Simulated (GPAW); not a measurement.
# BaO (P6_3/mmc): G0W0 with GPAW, start to end

Wanted: ground state, empty states, screening and self-energy for BaO (P6_3/mmc).

Main program and level: GPAW 26.7.0; LDA and many-body steps on it, plane waves.

### Step 1. Set-up

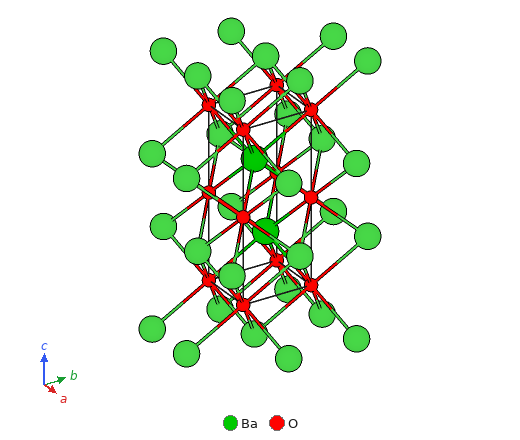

The cell as given, slightly off an axis (barium green, oxygen red). Some periodic images of atoms are drawn too.

Coordinates:

```cif
data_structure
_symmetry_space_group_name_H-M 'P6_3/mmc'
_symmetry_Int_Tables_number 194
_cell_length_a 3.8186
_cell_length_b 3.8186
_cell_length_c 6.6542
_cell_angle_alpha 90.000
_cell_angle_beta 90.000
_cell_angle_gamma 120.000
_cell_volume 84.03
loop_
_atom_site_label
_atom_site_type_symbol
_atom_site_symmetry_multiplicity
_atom_site_Wyckoff_symbol
_atom_site_fract_x
_atom_site_fract_y
_atom_site_fract_z
_atom_site_occupancy
Ba1 Ba 2 c 0.33333 0.66667 0.25000 1
O1 O 2 a 0.00000 0.00000 0.50000 1
```

The cell and positions are those that the Materials Project relaxed with its own functionals (PBE, PBE+U or r2SCAN), kept fixed. This is not the form that BaO usually takes at ambient conditions. Spin-orbit coupling is left out unless a step names it.

### Step 2. Ground state

This step: GPAW 26.7.0; DFT, LDA, plane waves, PAW.

The ground-state density comes first.

run.py

```python
import json
import numpy as np
from gpaw.mpi import world
from ase import Atoms
from gpaw import GPAW, PW, FermiDirac

atoms = Atoms(['Ba', 'Ba', 'O', 'O'],
    cell=[[3.8186334614, 0.0000000000, 0.0000000000],
      [-1.9093167307, 3.3070335853, 0.0000000000],
      [0.0000000000, 0.0000000000, 6.6541991900]],
    scaled_positions=[[0.3333333333, 0.6666666667, 0.2500000000],
      [0.6666666667, 0.3333333333, 0.7500000000],
      [0.0000000000, 0.0000000000, 0.5000000000],
      [0.0000000000, 0.0000000000, 0.0000000000]],
    pbc=(True, True, True))
calc = GPAW(mode=PW(600),
    xc='LDA',
    kpts={'size': (6, 6, 4), 'gamma': True},
    occupations=FermiDirac(0.001),
    nbands=-8,
    convergence={'density': 1e-6, 'bands': -3},
    maxiter=100,
    txt='gs.txt')
atoms.calc = calc
res = {'energy': atoms.get_potential_energy()}
kpts = calc.get_ibz_k_points()
res['kpts'] = kpts
res['eigenvalues'] = [calc.get_eigenvalues(kpt=k) for k in range(len(kpts))]
res['n_electrons'] = calc.get_number_of_electrons()
calc.write('gs.gpw')

if world.rank == 0:
    with open('result.json', 'w') as f:
        json.dump(res, f, default=lambda x: x.tolist())
```

Command:

```
> mpirun -n 4 gpaw python run.py
```

Numbers of over 12 decimals in the logs are rounded to 6 here.

The program printed:

```text
__  _  _
 | _ |_)|_||  |
 |__||  | ||/\| - 26.7.0

Input parameters:
  mode=PW(ecut=600.0),
  convergence={'density': 1e-06, 'bands': -3},
  kpts=MonkhorstPack(size=(6, 6, 4), gamma=True),
  maxiter=100,
  nbands=-8,
  occupations=Occupations(name='fermi-dirac', width=0.001, fixmagmom=False),
  xc=XC(name='LDA')
  [... matrices ...]
Diagonalizing LCAO Hamiltonian
Converting LCAO to pw mode

             Ba

       O
         Ba

       O

Atoms  # Å, Bohr magnetons
|   | symbol |         x |        y |        z |    initial magnetic moments |
| 0 |     Ba | -0.000000 | 2.204689 | 1.663550 | ( 0.0000,  0.0000,  0.0000) |
| 1 |     Ba |  1.909317 | 1.102345 | 4.990649 | ( 0.0000,  0.0000,  0.0000) |
| 2 |      O |  0.000000 | 0.000000 | 3.327100 | ( 0.0000,  0.0000,  0.0000) |
| 3 |      O |  0.000000 | 0.000000 | 0.000000 | ( 0.0000,  0.0000,  0.0000) |

Unit cell  # Å
| periodic |         x |        y |        z |  lengths |     angles |
|      yes |  3.818633 | 0.000000 | 0.000000 | 3.818633 |  90.000000 |
|      yes | -1.909317 | 3.307034 | 0.000000 | 3.818633 |  90.000000 |
|      yes |  0.000000 | 0.000000 | 6.654199 | 6.654199 | 120.000000 |

Number of symmetries: 12
Symmetry operations  # r_c * U_cc + t_c -> r_c
|    | kind |            matrix            |
|  0 |  σ   |  1, 1, 0,  0,-1, 0,  0, 0, 1 |
|  1 |  S6  |  1, 1, 0, -1, 0, 0,  0, 0,-1 |
|  2 |  E   |  1, 0, 0,  0, 1, 0,  0, 0, 1 |
|  3 |  C2  |  1, 0, 0, -1,-1, 0,  0, 0,-1 |
|  4 |  C2  |  0, 1, 0,  1, 0, 0,  0, 0,-1 |
|  5 |  C3  |  0, 1, 0, -1,-1, 0,  0, 0, 1 |
|  6 |  S6  |  0,-1, 0,  1, 1, 0,  0, 0,-1 |
|  7 |  σ   |  0,-1, 0, -1, 0, 0,  0, 0, 1 |
|  8 |  σ   | -1, 0, 0,  1, 1, 0,  0, 0, 1 |
|  9 |  i   | -1, 0, 0,  0,-1, 0,  0, 0,-1 |
| 10 |  C3  | -1,-1, 0,  1, 0, 0,  0, 0, 1 |
| 11 |  C2  | -1,-1, 0,  0, 1, 0,  0, 0,-1 |

BZ-sampling:
  Number of BZ points: 144
  Number of IBZ points: 24

  Monkhorst-Pack size: [6, 6, 4]
  Monkhorst-Pack shift: [0.083333, 0.083333, 0.125]

K-points  # in reciprocal-cell coordinates
|     |                                coordinates |     weight |
|   0 | (  0.00000000,   0.00000000,   0.00000000) | 0.00694444 |
|   1 | (  0.00000000,   0.00000000,   0.25000000) | 0.01388889 |
|   2 | (  0.00000000,   0.00000000,   0.50000000) | 0.00694444 |
|   3 | (  0.16666667,   0.00000000,  -0.25000000) | 0.04166667 |
|   4 | (  0.16666667,   0.00000000,   0.00000000) | 0.04166667 |
|   5 | (  0.16666667,   0.00000000,   0.25000000) | 0.04166667 |
|   6 | (  0.16666667,   0.00000000,   0.50000000) | 0.04166667 |
|   7 | (  0.33333333,  -0.16666667,   0.00000000) | 0.04166667 |
|   8 | (  0.33333333,  -0.16666667,   0.25000000) | 0.08333333 |
|   9 | (  0.33333333,  -0.16666667,   0.50000000) | 0.04166667 |
| ... |                                            |            |
|  23 | (  0.50000000,   0.50000000,   0.50000000) | 0.02083333 |

Plane wave coefficients: 2834
Cutoff: 600.0 eV

Spin-components: 1 (collinear spins)
Bands:           24
Projectors:      22
Spin-degeneracy: 2
Datatype:        complex128

  Storage: CPU
  Wave functions: 26_072_064 bytes (6_518_016 per core)
  Projectors: 26_072_064 bytes (6_518_016 per core)
  [... matrices ...]
Parallelization:
  kpt:    4
  domain: 1
  band:   1

Density:
  Valence electrons: 32.0
  Components: 1
  Grid points: [24 24 40]
  Charge: 0.0  # |e|

Potential:
  Grid points: [24 24 40]

species:
  Ba:
    name:    Barium
    Z:       56.0
    valence: 10
    core:    46
    charge:  0.0  # [|e|]
    compensation charges:
      type: gauss
      rc: 0.37  # [Å]
      lmax: 2
    cutoffs:
      filter: 2.06  # [Å]
      core: 2.33  # [Å]
    projectors
    | kind |    occ | energy [eV] | rcut [Å] |
    |   5s |  2.000 |     -33.774 |    1.164 |
    |   6s |  2.000 |      -3.346 |    1.164 |
    |   5p |  6.000 |     -18.813 |    1.164 |
    |    p |        |       0.000 |    1.164 |
    |    d |        |       0.000 |    1.164 |
    |    d |        |      27.211 |    1.164 |

    Using partial waves for Ba as LCAO basis

  O:
    name:    Oxygen
    Z:       8.0
    valence: 6
    core:    2
    charge:  0.0  # [|e|]
    compensation charges:
      type: gauss
      rc: 0.21  # [Å]
      lmax: 2
    cutoffs:
      filter: 1.17  # [Å]
      core: 0.83  # [Å]
    projectors
    | kind |    occ | energy [eV] | rcut [Å] |
    |   2s |  2.000 |     -23.752 |    0.688 |
    |   2p |  4.000 |      -9.195 |    0.598 |
    |    s |        |       3.459 |    0.688 |
    |    p |        |      18.016 |    0.598 |
    |    d |        |       0.000 |    0.619 |

    Using partial waves for O as LCAO basis

Reference energy: -446271.363242  # eV

eigensolver:
  PPCG
  Converge bands: -3
  niter=2

density mixing:
  MSR1-Mixer
  Pratt-step length: 0.05
  Maximum mixing coefficient: 0.75
  Old densities: 10
  SVD Regularization: 0.005
  Good broyden scale: 1.0
  Trust region scale: 1.0
  Backstep threshold: 4.0
  History deletion threshold: 6.0
  Fourier metric: weight=20.0, sigma=0.015

occupation numbers:
  Fermi-Dirac:
    width: 0.0010  # eV

poisson solver:
  ecut: 4800.0  # eV

xc functional:
  name: None

Initialization done in: 0.858 s

convergence criteria:
- Maximum integral of absolute [dens]ity change: 1e-06 electrons / valence electron
- Maximum [total energy] change in last 3 cyles: 0.0005 eV / valence electron
- Maximum integral of absolute [eigenst]ate change: 4e-08 eV^2 / valence electron
maximum number of iterations: 100

SCF iterations
|iter     |     time |      energy | eigst |  dens |
|iter:   1|  |  -30.176180 | +1.83 |       |
|iter:   2|  |  -29.083119 | +0.37 | -0.90 |
|iter:   3|  |  -26.626234 | -0.56 | -0.96 |
|iter:   4|  |  -26.511409 | -1.47 | -1.37 |
|iter:   5|  |  -26.473066 | -2.03 | -1.62 |
|iter:   6|  |  -26.471979 | -2.82 | -2.42 |
|iter:   7|  |  -26.472119c| -3.17 | -2.80 |
|iter:   8|  |  -26.471951c| -4.06 | -3.13 |
|iter:   9|  |  -26.471947c| -5.30 | -3.60 |
|iter:  10|  |  -26.471946c| -5.95 | -4.12 |
|iter:  11|  |  -26.471946c| -6.81 | -4.87 |
|iter:  12|  |  -26.471946c| -7.18 | -5.40 |
|iter:  13|  |  -26.471946c| -7.82c| -6.18c|

Converged in 13 steps
SCF loop duration: 8.315 s (0.640 s/step)
Energy contributions relative to reference atoms: (reference = -446271.363242)
  [... matrices ...]
Energy contributions:
  Kinetic:          17.947723
  Coulomb:         -14.018459
  Zero:              0.220857
  External:          0.000000
  Xc:              -30.622068
  Entropy:          -0.000000
  Spinorbit:         0.000000
  ----------------------------
  Free energy:     -26.471946
  Extrapolated:    -26.471946

dipole moment: (-10.717835, -18.563835, -18.676474)  # |e|*Ang

Fermi level: 7.380
Eigenvalues  # (at kpt = [0.000, 0.000, 0.000])
| band index |      eig [eV] | occ [0-2] |
|          0 |       -19.004 |     2.000 |
|        ... |               |           |
|          8 |        -3.405 |     2.000 |
|          9 |        -3.371 |     2.000 |
|         10 |         4.727 |     2.000 |
|         11 |         5.918 |     2.000 |
|         12 |         5.918 |     2.000 |
|         13 |         6.040 |     2.000 |
|         14 |         6.040 |     2.000 |
|         15 |         6.910 |     2.000 |
|         16 |         9.842 |     0.000 |
|         17 |        10.720 |     0.000 |
|         18 |        10.970 |     0.000 |
|         19 |        12.021 |     0.000 |
|         20 |        12.021 |     0.000 |
|         21 |        13.226 |     0.000 |
|         22 |        13.226 |     0.000 |
|         23 |        13.956 |     0.000 |

Gap: 2.300 eV
Transition (v -> c):
  (s=0, k=0, n=15, [0.00, 0.00, 0.00]) -> (s=0, k=21, n=16, [0.50, 0.50, 0.00])
Direct/indirect transitions are different
Direct gap: 2.367 eV
Transition at: (s=0, k=21, n=15, [0.50, 0.50, 0.00])
# Writing to gs.gpw (mode='')
  [... matrices ...]
```

The job ended after 11 s (4 MPI ranks of Arm Neoverse V2, shared host; peak memory 0.74 GiB; 42 s of CPU time).

Numbers from this step:

| Property | Result |
| --- | --- |
| total energy | -26.47 eV |
| gap | 2.300 eV |
| k of the valence top | 0, 0, 0 |
| k of the conduction bottom | 0.5, 0.5, 0 |
| least direct gap | 2.367 eV |

The gap is indirect, with the least direct gap 0.07 eV higher.

### Step 3. Empty states on the mesh, 3×3×2 mesh, 396 bands

The sums over transitions need many empty states on a uniform mesh; this step solves for them.

run.py

```python
import json
import numpy as np
from gpaw.mpi import world
from gpaw import GPAW

calc = GPAW('gs.gpw').fixed_density(kpts={'size': (3, 3, 2), 'gamma': True},
    parallel={'domain': 1, 'band': 1},
    txt='nscf.txt')
calc.diagonalize_full_hamiltonian(nbands=396)
calc.write('full.gpw', mode='all')
res = {}
kpts = calc.get_ibz_k_points()
res['kpts'] = kpts
res['eigenvalues'] = [calc.get_eigenvalues(kpt=k) for k in range(len(kpts))]
res['n_electrons'] = calc.get_number_of_electrons()

if world.rank == 0:
    with open('result.json', 'w') as f:
        json.dump(res, f, default=lambda x: x.tolist())
```

Command:

```
> mpirun -n 4 gpaw python run.py
```

The program printed:

```text
Diagonalizing LCAO Hamiltonian
Converting LCAO to pw mode
convergence criteria:
- Maximum integral of absolute [eigenst]ate change: 4e-08 eV^2 / valence electron
maximum number of iterations: 100

SCF iterations
|iter     |     time |      energy | eigst |  dens |
|iter:   1|  |             | +1.73 |       |
|iter:   2|  |             | +0.18 |       |
|iter:   3|  |             | -1.00 |       |
[...]
|iter:  20|  |             | -7.17 |       |
|iter:  21|  |             | -7.36 |       |
|iter:  22|  |             | -7.47c|       |
SCF steps: 22
  __  _  _
 | _ |_)|_||  |
 |__||  | ||/\| - 26.7.0

Input parameters:
  mode=PW(ecut=600.0),
  convergence={'density': 1e-06, 'bands': -3},
  gpts=array([24, 24, 40]),
  kpts=MonkhorstPack(size=(3, 3, 2), gamma=True),
  maxiter=100,
  nbands=24,
  occupations=Occupations(name='fermi-dirac', width=0.001, fixmagmom=False),
  parallel={'domain': 1, 'band': 1},
  xc=XC(name='LDA')
Matrix size: 2829x2829
# Writing to full.gpw (mode='all')
  [... matrices ...]

timing:  # [seconds]
  Total: 40.460  # ━━━━━━━━━━━━━━━━━━━━━━━━━━━━━━━━━━━━━━━━━━━━━━━━━━━━━━━━━━
```

It took 46 s on 4 MPI ranks; peak memory 2.7 GiB.

Numbers from this step:

- gap: 2.568 eV
- k of the valence top: 0, 0, 0
- k of the conduction bottom: 0.3333, 0, 0
- least direct gap: 2.715 eV
- k points computed: 6
- lowest point of the top converged band, above the valence top: 146.4272 eV

On this mesh the gap is 2.568 eV. The earlier step found 2.300 eV, so this mesh misses an edge.

### Step 4. Screening and self-energy, 3×3×2 mesh, 179 bands, screening to 96 eV

Now the one-shot GW correction: screening in the RPA, then the self-energy of the levels asked for.

This step: G0W0 on LDA, plane waves, PAW.

run.py

```python
import json
import numpy as np
from gpaw.mpi import world
from gpaw.response.g0w0 import G0W0

gw = G0W0('full.gpw',
    filename='gw',
    kpts=[0, 2],
    bands=(14, 18),
    ecut=96,
    nbands=179,
    integrate_gamma='WS',
    ppa=True)
gw.calculate()
res = {mode: {k: v for k, v in r.items() if k != 'sigma_eskwn'}
       for mode, r in gw.all_results.items()}

if world.rank == 0:
    with open('result.json', 'w') as f:
        json.dump(res, f, default=lambda x: x.tolist())
```

Command:

```
> mpirun -n 4 gpaw python run.py
```

The program printed:

```text
Using integrator: PointIntegrator
FrequencyGridDescriptor(from 0.000+0.000j to 0.000+27.211j eV, 2 points)
Nonperiodic BCs:  [False False False]
Using integrator: PointIntegrator
FrequencyGridDescriptor(from 0.000+0.000j to 0.000+27.211j eV, 2 points)
Nonperiodic BCs:  [False False False]
  ___  _ _ _
 |   || | | |
 | | || | | |
 |__ ||_____|
 |___|

BZ k-points: Symmetries present (total): 12

  [... matrices ...]
18 k-points: 3 x 3 x 2 Monkhorst-Pack grid + [0.000000,0.000000,1/4]
6 k-points in the irreducible part of the Brillouin zone
       k-points in crystal coordinates                weights
   0:     0.00000000    0.00000000    0.00000000          1/18
   1:     0.00000000    0.00000000    0.50000000          1/18
   2:     0.33333333    0.00000000    0.00000000          6/18
   3:     0.33333333    0.00000000    0.50000000          6/18
   4:     0.33333333    0.33333333    0.00000000          2/18
   5:     0.33333333    0.33333333    0.50000000          2/18

Distributing spins, k-points and bands (1 x 2 x 4) over 4 processes
Number of blocks: 1

Quasi particle states:
k-points (IBZ indices): [0, 2]
Band range: (14, 18)
  [... matrices ...]
Computational parameters:
Plane wave cut-off: 96 eV
Number of bands: 179
Coulomb cutoff: None
Broadening: 0.1 eV

fxc modes: GW
Kernel: RPA
Using Godby-Needs plasmon-pole approximation:
  Fitting energy: i*E0, E0 = 1.000 Hartree
Summing all q:

Calculating screened Coulomb potential
No Coulomb truncation
FrequencyGridDescriptor(from 0.000+0.000j to 0.000+27.211j eV, 2 points)
Removing empty qpoint cache files...

Calculating chi0 body with:
    Ground state adapter containing:
    Number of spins: 1
    Number of kpoints: 18
    Number of irreducible kpoints: 6
    Number of completely occupied states: 16
    Number of partially occupied states: 16
    Occupied states memory: 5.625 M / cpu

    Linear response parametrization:
    q_c: [0.0, 0.0, 0.0]
    Number of frequency points: 2
    Planewave cutoff: 96.0
    Number of bands: 179
    Number of planewaves: 161
    Broadening (eta): 1e-06
    comm.size: 4
    kncomm.size: 4
    blockcomm.size: 1

    Memory estimate of potentially large arrays:
        chi0_wGG: 0.791046 M / cpu
Integrating chi0 body.

Symmetries of q_c:
    Direct symmetries (Uq -> q): 12
    Indirect symmetries (TUq -> q): 0
In total 12 allowed symmetries.

  [... matrices ...]
6 groups of equivalent kpoints. 66.666667% reduction.

Integral kind: response function
Integrating chi0 head and wings.

Symmetries of q_c:
    Direct symmetries (Uq -> q): 12
    Indirect symmetries (TUq -> q): 0
In total 12 allowed symmetries.

  [... matrices ...]
6 groups of equivalent kpoints. 66.666667% reduction.

Integral kind: response function wings

Calculating chi0 body with:
    Ground state adapter containing:
    Number of spins: 1
    Number of kpoints: 18
    Number of irreducible kpoints: 6
    Number of completely occupied states: 16
    Number of partially occupied states: 16
    Occupied states memory: 5.625 M / cpu

[... the further q-points ...]

Results:
f:      Occupation numbers
eps:     KS-eigenvalues [eV]
vxc:     KS vxc [eV]
exx:     Exact exchange [eV]
sigma:   Self-energies [eV]
dsigma:  Self-energy derivatives
Z:       Renormalization factors
qp:      QP-energies [eV]

k-point 0 (0): (0.000, 0.000, 0.000)                GW
band       f     eps     vxc     exx   sigma  dsigma       Z      qp
                                                                   GW
  14   1.000   6.040 -18.847 -23.913   4.554  -0.332   0.751   5.656
  15   1.000   6.910 -19.995 -24.660   4.366  -0.320   0.757   6.683
  16   0.000   9.842 -11.048  -6.228  -3.828  -0.186   0.843  10.679
  17   0.000  10.720 -12.889  -8.188  -3.440  -0.219   0.820  11.754

k-point 1 (2): (0.333, 0.000, 0.000)                GW
band       f     eps     vxc     exx   sigma  dsigma       Z      qp
                                                                   GW
  14   1.000   6.481 -19.472 -24.278   4.364  -0.318   0.759   6.145
  15   1.000   6.762 -19.959 -24.688   4.385  -0.320   0.758   6.500
  16   0.000   9.477 -10.801  -5.919  -3.827  -0.186   0.844  10.367
  17   0.000  11.606 -13.793  -8.873  -3.529  -0.215   0.823  12.751
```

The job ended after 27 s (4 MPI ranks; peak memory 1.5 GiB; 1.8 min of CPU time).

This step gave:

```yaml
g0w0_gap_on_the_points_computed: 3.684 eV
least_direct_g0w0_gap_on_the_computed_points: 3.867 eV
z_at_the_valence_top: 0.7573
z_at_the_conduction_bottom: 0.8435
starting_gap_on_the_mesh: 2.568 eV
k_of_the_valence_top: 0, 0, 0
k_of_the_conduction_bottom: 0.3333, 0, 0
```

The gap on the mesh goes from 2.57 eV to 3.68 eV, a correction of +1.12 eV. The start differs from the 2.30 eV found before because the two sample other k points.

Limits: finite bands, cutoff and mesh; no spin-orbit coupling; coarse k mesh. v1 is the top filled band, c1 the lowest empty one. Levels before and after the correction, in eV, zero at the valence-band top of each column:

```csv
,conduction bottom,valence top
Kohn-Sham,2.57,0.00
G0W0,3.68,0.00
```

|  | level | energy (eV) |
| --- | --- | --- |
| Kohn-Sham | Γ v2 | -0.869 |
| Kohn-Sham | Γ v1 | 0.000 |
| Kohn-Sham | Γ c1 | 2.932 |
| Kohn-Sham | Γ c2 | 3.810 |
| Kohn-Sham | (0.333 0 0) v2 | -0.428 |
| Kohn-Sham | (0.333 0 0) v1 | -0.148 |
| Kohn-Sham | (0.333 0 0) c1 | 2.568 |
| Kohn-Sham | (0.333 0 0) c2 | 4.697 |
| G0W0 | Γ v2 | -1.027 |
| G0W0 | Γ v1 | 0.000 |
| G0W0 | Γ c1 | 3.996 |
| G0W0 | Γ c2 | 5.071 |
| G0W0 | (0.333 0 0) v2 | -0.538 |
| G0W0 | (0.333 0 0) v1 | -0.183 |
| G0W0 | (0.333 0 0) c1 | 3.684 |
| G0W0 | (0.333 0 0) c2 | 6.068 |

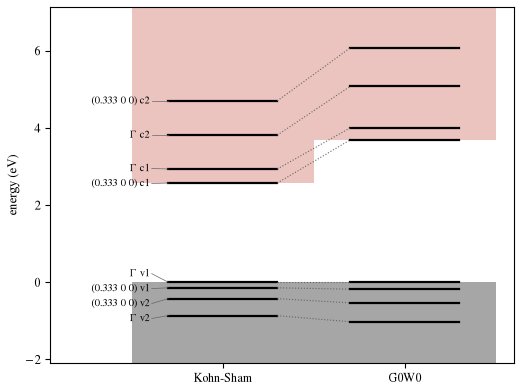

Levels before and after the correction. Shaded: valence and conduction bands.

### Step 5. Where the time went

Times are wall times on 4 MPI ranks of Arm Neoverse V2, shared host, good to a factor of about two.

```csv
step,time,share,memory (GiB)
ground state,11 s,13 %,0.74
empty states on the mesh,46 s,55 %,2.7
screening and self-energy,27 s,32 %,1.5
```

### Step 6. Outcome

| Item | Value |
| --- | --- |
| LDA gap | 2.30 eV, indirect |
| G0W0 gap on the mesh | 3.68 eV |
| G0W0 gap over the zone (rigid shift) | 3.42 eV |
| GW settings | 3×3×2 mesh, 179 bands, screening to 96 eV, Godby-Needs plasmon pole |
| known limits | not at the basis limit; no spin-orbit coupling; coarse k mesh |

In words: G0W0 moves the gap on the mesh from 2.57 eV to 3.68 eV (+1.12 eV), with Z of 0.76 and 0.84 at the edges. The mesh misses the band edges by 0.27 eV in all; a rigid shift gives 3.42 eV for the zone. Only 2 of the mesh's irreducible points were corrected, so a valley elsewhere could overtake. The dearest step here is «empty states on the mesh». Bands and cutoff are finite, so the gap is not at the basis limit. The miss can reach some tenths of an eV and take either sign; the mesh is an error of its own. These stock PAW sets were not made for GW. In the G0W0 run levels were corrected at 2 k points alone, so a gap called «on the mesh» is the least over those, and an edge elsewhere would be missed. A denser mesh or path gives a starting gap of 2.30 eV: the GW mesh misses a band edge, so its gaps are not the fundamental one. The 3×3×2 mesh is coarse for this cell, which bears on the long-range parts of exchange and screening. The many-body steps are scalar-relativistic: spin-orbit coupling is not in them.

[Paths, hosts, dates, memory and timing lines, banners, echoed tables and standing remarks are left out of the program output.]

[Logs are printed without paths, hosts, clocks, repeated set-up lines and the standing remarks that a program may print on its own settings, such as how far it seeks lower states.]

[Runs of the session that timed out or met a known fault of the program may be left out.]

[Hosts, paths, dates, database ids (printed as entryN), source tags and the programs' standing remarks are cut or masked in the printed files.]
